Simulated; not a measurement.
System: BiPO4 (P2_1/m).

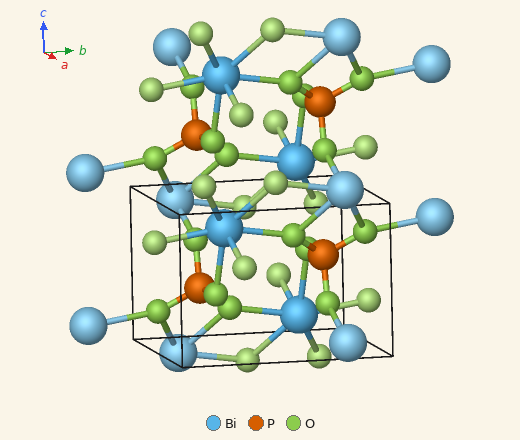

The structure (bismuth blue, phosphorus orange, oxygen green). 1×1×2 cells are drawn. Some periodic images of atoms are drawn too.

```xyz
12
Lattice="4.7090 0.0000 0.0000 0.0000 7.0730 0.0000 -0.5294 0.0000 4.8421" Properties=species:S:1:pos:R:3 pbc="T T T"
Bi    0.7049    5.3048    0.6651
Bi    3.4746    1.7683    4.1771
P     1.2507    1.7683    1.8128
P     2.9288    5.3048    3.0294
O     0.7548    1.7683    3.2789
O     3.4247    5.3048    1.5632
O     1.4001    5.3048    2.9327
O     2.7795    1.7683    1.9094
O     0.7136    2.9732    1.0151
O     3.4660    6.5097    3.8270
O     3.4660    4.0998    3.8270
O     0.7136    0.5633    1.0151
```

Geometry: measured cell, ions relaxed with r2SCAN. The runs that relaxed it are not among those shown. Spin-orbit coupling is left out unless a run names it.

Gaps computed with an electronic-structure code without a self-energy: r2SCAN 4.50 eV and HSE06+SOC 4.61 eV.

Estimate the G0W0@r2SCAN gap with 4×4×4 mesh, 1114 empty bands, screening to 210 eV, hard PAW files.

About 5.86 eV: on its mesh the run moves the gap from 4.51 eV by +1.36 eV. Bands and cutoff are finite, so the gap is not at the basis limit. The miss can reach some tenths of an eV and take either sign; the mesh is an error of its own. Where an edge is built on 6p states of lead, bismuth or thallium, scalar-relativistic gaps usually stand too wide, by a few tenths to over one eV. The many-body steps are scalar-relativistic: spin-orbit coupling is not in them.

Wall times of the underlying runs (BiPO4, 12 atoms), all on 1 × NVIDIA GB200 (shared by up to 2 runs) with 16 threads of Arm Neoverse V2, shared host:

| run | level | k-mesh | cutoff | empty bands | screening cutoff | frequencies | wall time |
| --- | --- | --- | --- | --- | --- | --- | --- |
| SCF and bands | r2SCAN | 6×4×6 | 500 eV | – | – | – | 2.7 s |
| G0W0 | r2SCAN | 4×4×4 | 1050 eV | 1114 | 210 eV | contour deformation | 4.7 min |
| SCF and bands | HSE06, spin-orbit | 4×2×4 | 420 eV | – | – | – | 34 s |

[Paths, hosts, dates, memory and timing lines, banners, echoed tables and standing remarks are left out of the program output.]

[Logs are printed without paths, hosts, clocks, repeated set-up lines and the standing remarks that a program may print on its own settings, such as how far it seeks lower states.]

[Runs of the session that timed out or met a known fault of the program may be left out.]

[Cells called generated may have been cut or substituted from an entry of the Crystallography Open Database or the Materials Project.]

[Hosts, paths, dates, database ids (printed as entryN), source tags and the programs' standing remarks are cut or masked in the printed files.]
